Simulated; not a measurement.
# SrO (Fm-3m): Be_Sr, q = −1

One charge state (−1) of a substitutional impurity in SrO (Fm-3m), run in a cell of 54 host atoms with 1 Sr taken out and 1 Be put in.

Method: plane-wave PAW DFT, r2SCAN and PBEsol; relaxation and single points of a defect supercell at fixed charge in a uniform background.

### Step 1. The starting structure

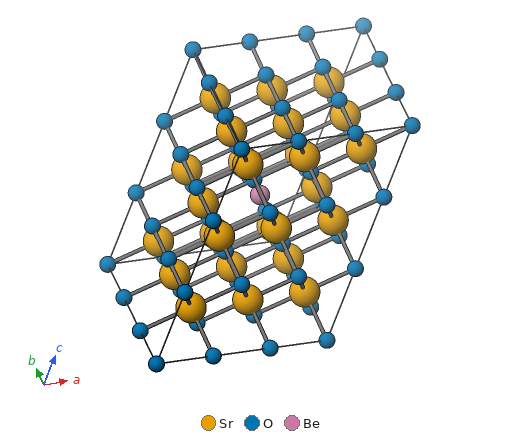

Start, viewed from a free direction; strontium orange, oxygen blue, beryllium pink. Bonds to atoms that aren't drawn are left out. Some periodic images of atoms are drawn too.

The cell holds 54 atoms: 26 Sr, 27 O and 1 Be. Cell: a = 10.947 Å, b = 10.947 Å, c = 10.947 Å, α = 60.0°, β = 60.0°, γ = 60.0°. It derives from SrO (space group Fm-3m). Nearest the centre at fractional (0.500, 0.500, 0.500): Be27 at 0.00 Å, O30 at 2.58 Å, O36 at 2.58 Å, O52 at 2.58 Å, O48 at 2.58 Å, O46 at 2.58 Å, O34 at 2.58 Å, Sr11 at 3.65 Å. The cell carries charge −1.

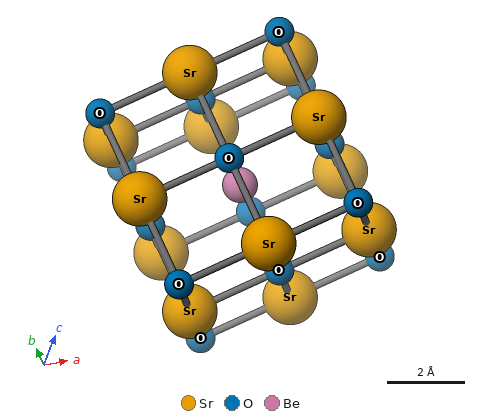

The atoms within 5 Å of the centre.

As a file:

```xyz
54
Lattice="0.0000 7.7404 7.7404 7.7404 0.0000 7.7404 7.7404 7.7404 0.0000" Properties=species:S:1:pos:R:3 pbc="T T T"
Sr    2.5801    2.5801    2.5801
O     0.0000    0.0000    0.0000
Sr    5.1603    5.1603    2.5801
O     2.5801    2.5801    0.0000
Sr    7.7404    7.7404    2.5801
O     5.1603    5.1603    0.0000
Sr    5.1603    2.5801    5.1603
O     2.5801    0.0000    2.5801
Sr    7.7404    5.1603    5.1603
O     5.1603    2.5801    2.5801
Sr   10.3205    7.7404    5.1603
O     7.7404    5.1603    2.5801
Sr    7.7404    2.5801    7.7404
O     5.1603    0.0000    5.1603
Sr   10.3205    5.1603    7.7404
O     7.7404    2.5801    5.1603
Sr   12.9007    7.7404    7.7404
O    10.3205    5.1603    5.1603
Sr    2.5801    5.1603    5.1603
O     0.0000    2.5801    2.5801
Sr    5.1603    7.7404    5.1603
O     2.5801    5.1603    2.5801
Sr    7.7404   10.3205    5.1603
O     5.1603    7.7404    2.5801
Sr    5.1603    5.1603    7.7404
O     2.5801    2.5801    5.1603
Be    7.7404    7.7404    7.7404
O     5.1603    5.1603    5.1603
Sr   10.3205   10.3205    7.7404
O     7.7404    7.7404    5.1603
Sr    7.7404    5.1603   10.3205
O     5.1603    2.5801    7.7404
Sr   10.3205    7.7404   10.3205
O     7.7404    5.1603    7.7404
Sr   12.9007   10.3205   10.3205
O    10.3205    7.7404    7.7404
Sr    2.5801    7.7404    7.7404
O     0.0000    5.1603    5.1603
Sr    5.1603   10.3205    7.7404
O     2.5801    7.7404    5.1603
Sr    7.7404   12.9007    7.7404
O     5.1603   10.3205    5.1603
Sr    5.1603    7.7404   10.3205
O     2.5801    5.1603    7.7404
Sr    7.7404   10.3205   10.3205
O     5.1603    7.7404    7.7404
Sr   10.3205   12.9007   10.3205
O     7.7404   10.3205    7.7404
Sr    7.7404    7.7404   12.9007
O     5.1603    5.1603   10.3205
Sr   10.3205   10.3205   12.9007
O     7.7404    7.7404   10.3205
Sr   12.9007   12.9007   12.9007
O    10.3205   10.3205   10.3205
```

The host's dielectric constants go in as inputs: 3.86 for the electrons alone, 21.43 with the ions, computed on the host (DFPT, PBEsol, on the r2SCAN cell), and a cell off the functional's own equilibrium shifts the ionic part.

The cell's shortest repeat is 10.9 Å.

Spin is on, and the cell's moment is fixed at 1 μB.

### Step 2. Relaxing the atoms, r2SCAN

Each atom starts 0.05 Å or so off its site in a random direction: a symmetric start keeps its symmetry, and would miss off-centre moves and Jahn–Teller distortions. Forces are taken at one point at (¼, ¼, ¼). The cell holds 1 electron more than the neutral one, with a uniform background that keeps it neutral on the whole. The electron count is odd, so at least one spin is unpaired; this run locks the moment at 1 μB.

Input file qm1_M1.relax/input.yaml:

```yaml
crystal:
  lattice:
    - [0.0, 2.58013597, 2.58013597]
    - [2.58013597, 0.0, 2.58013597]
    - [2.58013597, 2.58013597, 0.0]
  atoms:
    - { symbol: Sr, position: [0.5, 0.5, 0.5] }
    - { symbol: O, position: [0.0, 0.0, 0.0] }
  supercell: [3, 3, 3]
  defects: [{ substitution: { at: 26, symbol: Be } }]
total_charge: -1
basis:
  ecutwfc: 500
  xc_grid: 2
hamiltonian:
  xc: r2scan
  pseudopotentials: { kind: paw, paw: { folder: soft_1 } }
kpoints:
  mp_grid: { grid: [1, 1, 1], shift: [0.25, 0.25, 0.25] }
magnetization:
  spin_polarized: true
  initial_magnetization: 1
  spin_locking: { lock_magnetization: hard }
scf:
  occupations: { method: fixed }
  max_iter: 80
output:
  forces: true
  charged_corrections: { epsilon: 3.86, static_epsilon: 21.43 }
relax:
  f_tol: 0.02
  max_steps: 80
  random_displacement: { amplitude: 0.05, seed: 9895 }
checkpoint:
  write: "../qm1_M1.relax.run"
  compress: false
  write_wavefunctions: true
  write_every: 100000
```

On the command line:

```console
> dft run input.yaml --threads 4 --pin off --max-ram 15073MiB --backend cpu --events-out ev --progress --plain --runs-dir out
```

Numbers of over 12 decimals in the logs are rounded to 6 here.

The program printed:

```text
[... repeated set-up lines and file paths are left out, and long positions are rounded to six places ...]
Warning: This run holds its total moment fixed (magnetization.spin_locking.lock_magnetization: hard) and mixes its density by anderson or broyden (scf.mixing.algorithm, typed or taken by auto). [...]
Engine: dft, aarch64-unknown-linux-gnu
Pseudopotentials: kind: paw
Pseudopotential: Sr, paw, valence charge 10, recommended cutoff 500 eV (meta_gga), soft_1/Sr.paw
Pseudopotential: O, paw, valence charge 6, recommended cutoff 500 eV (meta_gga), soft_1/O.paw
Pseudopotential: Be, paw, valence charge 2, recommended cutoff 500 eV (meta_gga), soft_1/Be.paw
Functional definition: r2SCAN
  parameter k0 = 0.174
  parameter k1 = 0.065
  parameter a1 = 4.9479
  exchange = r2scan_x(k0 = k0, k1 = k1, a1 = a1)
  correlation = r2scan_c
Crystal: 54 atoms, lattice volume = 927.516 Å³
Basis set: ecut = 500 eV, 23505 PW (Γ), exchange–correlation on 160×160×160 points (8 copies of the dense FFT grid, shifted against one another)
Bands: 267, of which v1, the nominal top of the filled ones, is band 213 counted from 1 (212 counted from 0)
Symmetry: 1 space group operations
k-points: 1
Non-local potential: Sr, projectors of the file, l = 0: 3, l = 1: 2, l = 2: 2
Non-local potential: O, projectors of the file, l = 0: 2, l = 1: 2, l = 2: 1
Non-local potential: Be, projectors of the file, l = 0: 2, l = 1: 2, l = 2: 1
PAW form: soft (Blöchl's): semilocal exchange-correlation on the pseudo side does not see the compensation charge
PAW frozen core: Sr, regenerated for the run's functional (the file was generated under x = pbe(κ = 0.804, μ = 0.219515), c = pbe(β = 0.066725))
PAW frozen core: O, regenerated for the run's functional (the file was generated under x = pbe(κ = 0.804, μ = 0.219515), c = pbe(β = 0.066725))
PAW frozen core: Be, regenerated for the run's functional (the file was generated under x = pbe(κ = 0.804, μ = 0.219515), c = pbe(β = 0.066725))
PAW one-centre angular grid: Sr, 302 points (default); XC on 160 Gauss nodes
PAW one-centre angular grid: O, 302 points (default); XC on 160 Gauss nodes
PAW one-centre angular grid: Be, 302 points (default); XC on 224 Gauss nodes
Initial density: superposition of atomic densities (chi_scale 0.1, normalization cell, long waves kept (reshape's long-wave potential 0.22 eV rms))
Starting moments: Σ|m| = 1 μB on 54 of 54 sites
Initial wavefunctions: pseudopotential atomic-orbital guess
Functional: x = r2scan, c = r2scan; τ floored in thin density (d = 2e-4 eV/Å³)
SCF iter   1: F=—  HF=-107956.169288 eV  |F-HF|=—  |Δ(HF+E_count)|=         —  Δρ=3.98e-2 (↑3.98e-2 ↓3.91e-2)  dr2=5.74e1  dr2_τ=4.98e-1  dr2_m=8.57e-3  M=1.000 μB ∫|m|=1.013 μB  β_m=1.20  ethr=3.10e-3  ⟨swp⟩=14.0  Hψ=3710  notcnv=0  defer=106
preconditioner: auto → Resta (q_TF=auto, 2.396 Å⁻¹)  ε∞=3.2  [insulator: Δε(μ)=0.041 eV  Ē_g=15.854 eV  n_scr=180 (ndim 8)  ℏωp=23.5 eV  f_vac=0.000  ε∞_Penn≈3.2]
spin=Collinear: Resta preconditioning applied to the charge; magnetization (m = ρ↑ − ρ↓) channel mixes plain (no charge-response kernel on spin).
SCF iter   2: F=—  HF=-107950.728649 eV  |F-HF|=—  |Δ(HF+E_count)|=    5.44e0  Δρ=1.61e-2 (↑1.61e-2 ↓1.60e-2)  dr2=1.37e1  dr2_τ=1.95e-1  dr2_m=6.84e-4  M=1.000 μB ∫|m|=1.087 μB  β_m=1.20  ethr=3.10e-3  ⟨swp⟩=4.0  Hψ=1115  notcnv=0  defer=101  κ⁻¹=1.0e0(r=1)
SCF iter   3: F=—  HF=-107950.180545 eV  |F-HF|=—  |Δ(HF+E_count)|=   5.48e-1  Δρ=1.01e-2 (↑9.74e-3 ↓1.01e-2)  dr2=4.47e0  dr2_τ=3.36e-2  dr2_m=3.00e-2  M=1.000 μB ∫|m|=1.075 μB  β_m=1.20  ethr=3.10e-3  ⟨swp⟩=3.0  Hψ=585  notcnv=0  defer=102  κ⁻¹=8.4e-2(r=2)
SCF iter   4: F=—  HF=-107951.405383 eV  |F-HF|=—  |Δ(HF+E_count)|=    1.22e0  Δρ=5.86e-3 (↑5.86e-3 ↓5.63e-3)  dr2=1.40e0  dr2_τ=1.09e-2  dr2_m=1.08e-2  M=1.000 μB ∫|m|=1.187 μB  β_m=1.20  ethr=1.05e-3  ⟨swp⟩=3.0  Hψ=613  notcnv=0  defer=103  κ⁻¹=1.2e-2(r=3)
SCF iter   5: F=—  HF=-107951.748263 eV  |F-HF|=—  |Δ(HF+E_count)|=   3.43e-1  Δρ=3.01e-3 (↑2.43e-3 ↓3.01e-3)  dr2=2.32e-1  dr2_τ=3.18e-3  dr2_m=6.53e-3  M=1.000 μB ∫|m|=1.148 μB  β_m=1.20  ethr=3.29e-4  ⟨swp⟩=3.5  Hψ=907  notcnv=0  defer=102  κ⁻¹=5.2e-3(r=4)
SCF iter   6: F=—  HF=-107951.819125 eV  |F-HF|=—  |Δ(HF+E_count)|=   7.09e-2  Δρ=1.25e-3 (↑1.23e-3 ↓1.25e-3)  dr2=4.85e-2  dr2_τ=6.96e-4  dr2_m=4.18e-4  M=1.000 μB ∫|m|=1.095 μB  β_m=1.20  ethr=5.45e-5  ⟨swp⟩=3.5  Hψ=680  notcnv=0  defer=105  κ⁻¹=1.3e-3(r=5)
SCF iter   7: F=—  HF=-107951.831340 eV  |F-HF|=—  |Δ(HF+E_count)|=   1.22e-2  Δρ=5.88e-4 (↑5.76e-4 ↓5.88e-4)  dr2=9.40e-3  dr2_τ=1.64e-4  dr2_m=1.44e-4  M=1.000 μB ∫|m|=1.086 μB  β_m=1.20  ethr=1.14e-5  ⟨swp⟩=4.0  Hψ=679  notcnv=0  defer=105  κ⁻¹=1.5e-4(r=6)
SCF iter   8: F=—  HF=-107951.837091 eV  |F-HF|=—  |Δ(HF+E_count)|=   5.75e-3  Δρ=2.62e-4 (↑2.50e-4 ↓2.62e-4)  dr2=1.94e-3  dr2_τ=3.41e-5  dr2_m=3.16e-5  M=1.000 μB ∫|m|=1.091 μB  β_m=1.20  ethr=2.21e-6  ⟨swp⟩=2.5  Hψ=608  notcnv=0  defer=105  κ⁻¹=5.0e-5(r=7)
SCF iter   9: F=—  HF=-107951.838090 eV  |F-HF|=—  |Δ(HF+E_count)|=   9.99e-4  Δρ=1.08e-4 (↑9.82e-5 ↓1.08e-4)  dr2=4.13e-4  dr2_τ=5.72e-6  dr2_m=1.11e-5  M=1.000 μB ∫|m|=1.093 μB  β_m=1.20  ethr=4.57e-7  ⟨swp⟩=3.5  Hψ=870  notcnv=0  defer=105  κ⁻¹=5.4e-6(r=8)
SCF iter  10: F=—  HF=-107951.838253 eV  |F-HF|=—  |Δ(HF+E_count)|=   1.63e-4  Δρ=5.06e-5 (↑5.06e-5 ↓4.95e-5)  dr2=5.00e-5  dr2_τ=1.62e-6  dr2_m=1.07e-6  M=1.000 μB ∫|m|=1.090 μB  β_m=1.20  ethr=9.71e-8  ⟨swp⟩=3.0  Hψ=684  notcnv=0  defer=105  κ⁻¹=9.8e-6(r=8)
SCF iter  11: F=—  HF=-107951.838289 eV  |F-HF|=—  |Δ(HF+E_count)|=   3.54e-5  Δρ=2.66e-5 (↑2.66e-5 ↓2.59e-5)  dr2=1.37e-5  dr2_τ=3.63e-7  dr2_m=1.48e-7  M=1.000 μB ∫|m|=1.090 μB  β_m=1.20  ethr=1.18e-8  ⟨swp⟩=3.5  Hψ=866  notcnv=0  defer=105  κ⁻¹=3.5e-6(r=8)
SCF iter  12: F=—  HF=-107951.838295 eV  |F-HF|=—  |Δ(HF+E_count)|=   6.54e-6  Δρ=1.37e-5 (↑1.37e-5 ↓1.34e-5)  dr2=3.78e-6  dr2_τ=1.01e-7  dr2_m=8.16e-8  M=1.000 μB ∫|m|=1.090 μB  β_m=1.20  ethr=2.35e-9  ⟨swp⟩=5.0  Hψ=1556  notcnv=0  κ⁻¹=2.9e-6(r=8)
SCF iter  13: F=-107951.838297 eV  HF=-107951.838297 eV  |F-HF|=1.45e-7  |Δ(HF+E_count)|=   2.29e-6  Δρ=4.43e-6 (↑3.84e-6 ↓4.43e-6)  dr2=3.63e-7  dr2_τ=9.46e-9  dr2_m=3.18e-8  M=1.000 μB ∫|m|=1.090 μB  ethr=8.88e-10  ⟨swp⟩=4.0  Hψ=1388  notcnv=0
SCF 1 converged in 13 iterations: F = -107951.838297 eV  dr2 = 3.63e-7
  greatest PAW one-centre occupation: 0.989 electrons in one spin orbital (limit 2), on the Sr atom at site 36 (counted from 0), in its partial waves of l = 0
[...]
SCF iter   3: F=—  HF=-107954.926080 eV  |F-HF|=—  |Δ(HF+E_count)|=   4.85e-5  Δρ=4.35e-5 (↑4.35e-5 ↓4.33e-5)  dr2=3.91e-5  dr2_τ=7.86e-7  dr2_m=2.70e-8  M=1.000 μB ∫|m|=1.062 μB  β_m=1.20  ethr=2.81e-8  ⟨swp⟩=2.5  Hψ=753  notcnv=0  defer=98  κ⁻¹=2.3e-2(r=2)
SCF iter   4: F=—  HF=-107954.927836 eV  |F-HF|=—  |Δ(HF+E_count)|=   1.76e-3  Δρ=1.20e-5 (↑1.17e-5 ↓1.20e-5)  dr2=4.19e-6  dr2_τ=6.43e-8  dr2_m=2.03e-8  M=1.000 μB ∫|m|=1.062 μB  β_m=1.20  ethr=9.21e-9  ⟨swp⟩=2.0  Hψ=811  notcnv=0  defer=96  κ⁻¹=1.5e-3(r=3)
SCF iter   5: F=—  HF=-107954.927837 eV  |F-HF|=—  |Δ(HF+E_count)|=   1.06e-6  Δρ=5.65e-6 (↑5.65e-6 ↓5.61e-6)  dr2=1.08e-6  dr2_τ=1.26e-8  dr2_m=2.19e-9  M=1.000 μB ∫|m|=1.062 μB  β_m=1.20  ethr=9.86e-10  ⟨swp⟩=2.0  Hψ=811  notcnv=0  defer=96  κ⁻¹=2.9e-4(r=4)
SCF iter   6: F=—  HF=-107954.927837 eV  |F-HF|=—  |Δ(HF+E_count)|=   1.77e-7  Δρ=2.50e-6 (↑2.36e-6 ↓2.50e-6)  dr2=2.05e-7  dr2_τ=2.82e-9  dr2_m=1.45e-9  M=1.000 μB ∫|m|=1.062 μB  β_m=1.20  ethr=2.55e-10  ⟨swp⟩=2.0  Hψ=811  notcnv=0  defer=96  κ⁻¹=7.3e-5(r=5)
SCF iter   7: F=—  HF=-107954.927838 eV  |F-HF|=—  |Δ(HF+E_count)|=   6.08e-8  Δρ=1.14e-6 (↑1.14e-6 ↓1.08e-6)  dr2=2.74e-8  dr2_τ=6.00e-10  dr2_m=4.97e-10  M=1.000 μB ∫|m|=1.062 μB  β_m=1.20  ethr=2.35e-11  ⟨swp⟩=4.5  Hψ=1556  notcnv=0  κ⁻¹=2.0e-5(r=6)
SCF iter   8: F=-107954.927838 eV  HF=-107954.927838 eV  |F-HF|=3.45e-9  |Δ(HF+E_count)|=   8.72e-9  Δρ=7.37e-7 (↑7.30e-7 ↓7.37e-7)  dr2=1.15e-8  dr2_τ=2.24e-10  dr2_m=3.68e-11  M=1.000 μB ∫|m|=1.062 μB  ethr=6.45e-12  ⟨swp⟩=3.0  Hψ=1129  notcnv=0
SCF 14 converged in 8 iterations: F = -107954.927838 eV  dr2 = 1.15e-8
relax step  14: F+E_penalty+E_count = -107954.92783752 eV  Δ(F+E_penalty+E_count) = -3.342e-4 eV  max|allowed force component| = 1.795e-3 eV/Å  Δτ_max = 0.0056 Å  (8 SCF iters, accepted)
NSCF: frozen V_eff on 1 k-points
the band table was solved once a step of the walk had ended and its energy, with any forces and stress, was formed, with the checks that follow a solve (2845 applications of the Hamiltonian). They found nothing against the state; [...]
iter 1 solved again at ethr=2.72e-12 eV; its pass at ethr=3.10e-3 eV (dr2=1.16e-8 eV) is discarded
SCF iter   1: F=—  HF=-107954.927838 eV  |F-HF|=—  |Δ(HF+E_count)|=         —  Δρ=7.36e-7 (↑7.30e-7 ↓7.36e-7)  dr2=1.14e-8  dr2_τ=2.23e-10  dr2_m=3.65e-11  M=1.000 μB ∫|m|=1.062 μB  β_m=1.20  ethr=2.72e-12  ⟨swp⟩=2.0  Hψ=1843  notcnv=0
SCF iter   2: F=-107954.927838 eV  HF=-107954.927838 eV  |F-HF|=2.71e-9  |Δ(HF+E_count)|=   1.94e-9  Δρ=5.39e-7 (↑5.39e-7 ↓5.38e-7)  dr2=6.53e-9  dr2_τ=1.21e-10  dr2_m=2.57e-12  M=1.000 μB ∫|m|=1.062 μB  ethr=2.68e-12  ⟨swp⟩=2.0  Hψ=915  notcnv=0
SCF 15 converged in 2 iterations: F = -107954.927838 eV  dr2 = 6.53e-9
NSCF: frozen V_eff on 1 k-points
the band table was solved once a step of the walk had ended and its energy, with any forces and stress, was formed, with the checks that follow a solve (1910 applications of the Hamiltonian). They found nothing against the state; [...]
SCF converged after 2 iterations
Stability not checked: this state was not tested for a lower state beside it, because the mixer in use, unlike msr1, does not test its closes by its own steps (another_mixer; see scf.mixing.algorithm and scf.lower_state_search)
Magnetization: 1.0000 μB (213.0000 up, 212.0000 down)
Absolute magnetization: 1.0632 μB (∫|ρ↑−ρ↓|, with the PAW one-centre terms)
Spin contamination: 0.0045 ħ² per cell (⟨S²⟩ above its minimum at these occupations)
Per-site moments (μB) at R_I (Å): [(0.000450652, 1.062515), (0.0047903, 1.028831), (0.000388204, 1.059260), [... 51 left out ...]
Free energy (F): -107954.927838 eV
Harris-Foulkes:  -107954.927838 eV  (|F-HF|=2.71e-9)
Internal energy: -107954.927838 eV  (E = F + TS)
E sigma→0 (E₀):  -107954.927838 eV
Fermi energy:    10.926578 (↑ 10.926578, ↓ 7.360213) eV
--- Per-component energies (eV) ---
  E_band       = -1970.559119
  E_kinetic    = 10748.611638
  E_local      = -24155.614588  (includes V_loc(G=0)·N_el)
  E_nonlocal   = 7450.137468
  E_hartree    = 6605.297435
  E_xc         = -6288.257677
  E_vxc        = -7307.592551  (∫ρ·V_xc dr)
  E_paw        = -75009.866131  (= ΣΔE_a)
  E_vpaw       = -2336.738602  (= ΣTr[D̂ρ^β])
  E_aug_tail   = 0.007258  (compensation charges beyond the density's cutoff)
  E_vtau       = 420.035374  (kinetic-family band-sum trace: ∫τ·v_τ [+ j·A + Jᵃ·Aᵃ] dr)
  E_ewald      = -27300.571861
  E_core_change = -4.671379  (= ΣΔE_core)
  E_smearing   = -0.000000  (= −TS)
  E_closure    = 0.000000  (closes the sum)
  E_deformation_potential = -18.148275  (in the stress; not in F)
  Σ components = -107954.927838   (vs F -107954.927838, Δ=0.00e0)
--- Forces (eV/Å), atoms counted from 1 ---
  atom   1  Sr     0.00016008    -0.00025663    -0.00067859
  atom   2  O      0.00025487    -0.00040903     0.00014887
  [... 6 atoms left out ...]
  atom   9  Sr     0.00007220     0.00107489     0.00134762
  [... 1 atom left out ...]
  atom  11  Sr     0.00072900    -0.00024302    -0.00039139
  [... 3 atoms left out ...]
  atom  15  Sr    -0.00143067     0.00107113     0.00017516
  [... 11 atoms left out ...]
  atom  27  Be    -0.00074015     0.00030539     0.00057938
  [... 2 atoms left out ...]
  atom  30  O      0.00060926     0.00003904    -0.00061967
  [... 3 atoms left out ...]
  atom  34  O      0.00063660    -0.00037967    -0.00016770
  [... 1 atom left out ...]
  atom  36  O      0.00112911    -0.00023021    -0.00007583
  [... 9 atoms left out ...]
  atom  46  O     -0.00131480     0.00027306     0.00022488
  [... 1 atom left out ...]
  atom  48  O     -0.00024852    -0.00002436    -0.00057471
  [... 3 atoms left out ...]
  atom  52  O     -0.00023097     0.00039952     0.00082629
  [... 2 atoms left out ...]
  max |Σ_I F_I| component: 6.24e-3 eV/Å
--- Charged-cell corrections in eV (Makov–Payne, q = -1.000 e, ε = 21.430) ---
  F (periodic)     = -107954.927838  (uncorrected; the corrections below are reported, never added to it)
  E_corr1          = +0.099502  (monopole, q²α_M/2εL)
  F Makov-Payne    = -107954.828335  (F + E_corr1; no measured alignment; for a localised charge, not one spread in a band: unchecked)
  no potential alignment in this run, which stands beside a crystal: run the host's input off dft write-host-input, and read the two finished runs by dft place-levels (neither reads a slab, a wire or a sheet, whose cell leaves a vacuum)
--- Band table (eV) ---
  k-point 0 ↑: bands = ["-26.3831", "-26.3565", "-26.3105", "-26.2933", [... 259 left out ...] "15.2145", "15.3374", "15.3377", "15.5398"]
  k-point 0 ↓: bands = ["-26.3794", "-26.3528", "-26.3094", "-26.2923", [... 259 left out ...] "15.2290", "15.3493", "15.3522", "15.5491"]
--- Relaxed structure (14 steps of the walk, 13 accepted, 0 SCFs on fresh bases) ---
  F+E_penalty+E_count = -107954.92783752 eV   max|allowed force component| = 1.795e-3 eV/Å
  atoms:
    - { symbol: Sr, position: [0.167287, 0.165893, 0.166429] }
    - { symbol: O, position: [0.015532, -0.000553, -2.8443152592183205e-5] }
    [... 6 atoms left out ...]
    - { symbol: Sr, position: [0.150885, 0.499553, 0.500068] }
    [... 1 atom left out ...]
    - { symbol: Sr, position: [0.166196, 0.508272, 0.829935] }
    [... 3 atoms left out ...]
    - { symbol: Sr, position: [0.166139, 0.829460, 0.508791] }
    [... 11 atoms left out ...]
    - { symbol: Be, position: [0.411751, 0.499534, 0.500061] }
    [... 2 atoms left out ...]
    - { symbol: O, position: [0.343394, 0.371780, 0.628074] }
    [... 3 atoms left out ...]
    - { symbol: O, position: [0.343399, 0.627542, 0.372313] }
    [... 1 atom left out ...]
    - { symbol: O, position: [0.314872, 0.683911, 0.684415] }
    [... 9 atoms left out ...]
    - { symbol: O, position: [0.684279, 0.314713, 0.315214] }
    [... 1 atom left out ...]
    - { symbol: O, position: [0.687135, 0.312484, 0.687208] }
    [... 3 atoms left out ...]
    - { symbol: O, position: [0.687116, 0.686654, 0.313038] }
    [... 2 atoms left out ...]
```

Run time: 11 min. Hardware: 4 threads of Arm Neoverse V1, shared host; peak memory 3.8 GiB.

(Part 1 of 2 ends here.)

[Logs are printed without paths, hosts, clocks, repeated set-up lines and the standing remarks that a program may print on its own settings, such as how far it seeks lower states.]

[Hosts, paths, dates, database ids (printed as entryN), source tags and the programs' standing remarks are cut or masked in the printed files.]

[A defect's name tells the site on which it was built; relaxed atoms can leave that site.]

[For some hosts the program warned that the k-mesh of the response run may be too coarse for force constants and the static dielectric constant; such warnings are not shown here.]
